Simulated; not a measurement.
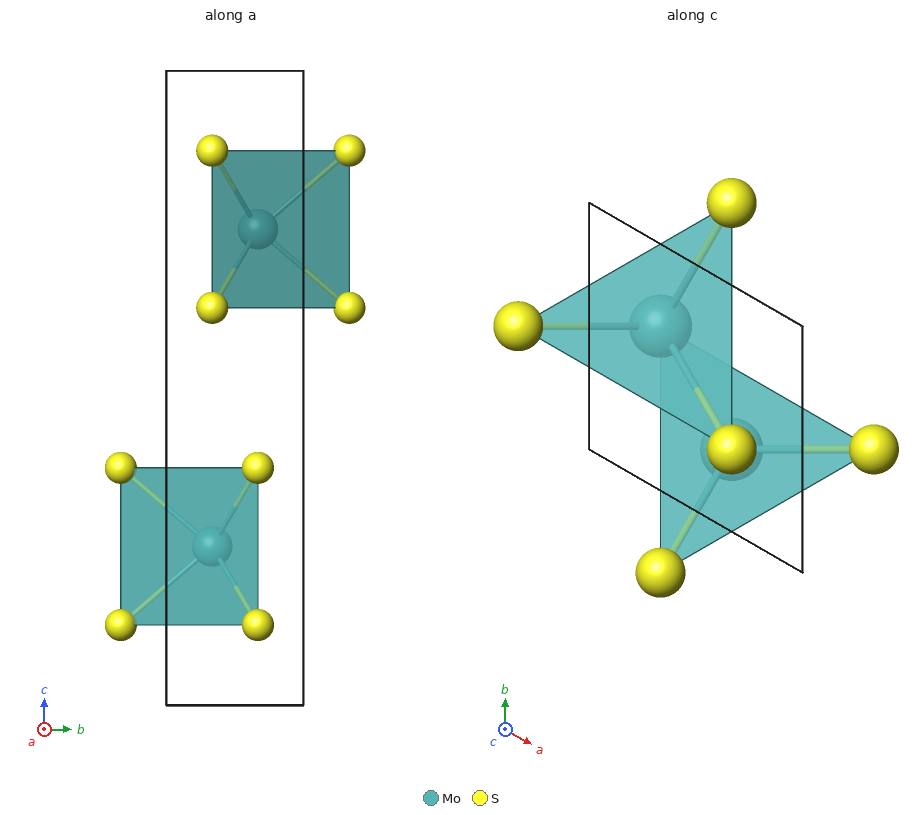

Crystal structure, polyhedral style, seen along the a axis and along the c axis. One conventional unit cell is framed, with atoms on its boundary repeated. A few atoms beyond the faces are included.

MoS2, space group P6_3/mmc (No. 194), a = 3.14 Å, b = 3.14 Å, c = 12.59 Å, α = 90.00°, β = 90.00°, γ = 120.00°.

Method used: unnamed code, DFT PBEsol, scalar-relativistic, plane waves, PAW. It ran with a cutoff energy of 420 eV, a 12×12×2 mesh of k-points, no spin polarisation.

Question: What is the electronic character?

Answer: A semiconductor at this level, with a gap of 0.98 eV on the k-mesh (the true edges may lie between mesh points, so the gap can be somewhat smaller).

Question: What is the clamped-ion dielectric constant?

Answer: ε∞ averages 11.9.

The initial geometry was a structure listed in the Materials Project. Earlier steps of the study may have refined or changed the cell and positions. It was run through an electronic-structure code as a DFT input.

The PBEsol phonon run behind this took 3 min of wall time on 4 threads of Arm Neoverse N1, with a peak memory of 1.5 GiB. The command was `dft run input.yaml --threads 4 --pin off --max-ram 8192MiB --backend cpu --events-out ev --progress --plain --runs-dir out`. The host was shared with other jobs. The program was a development build.
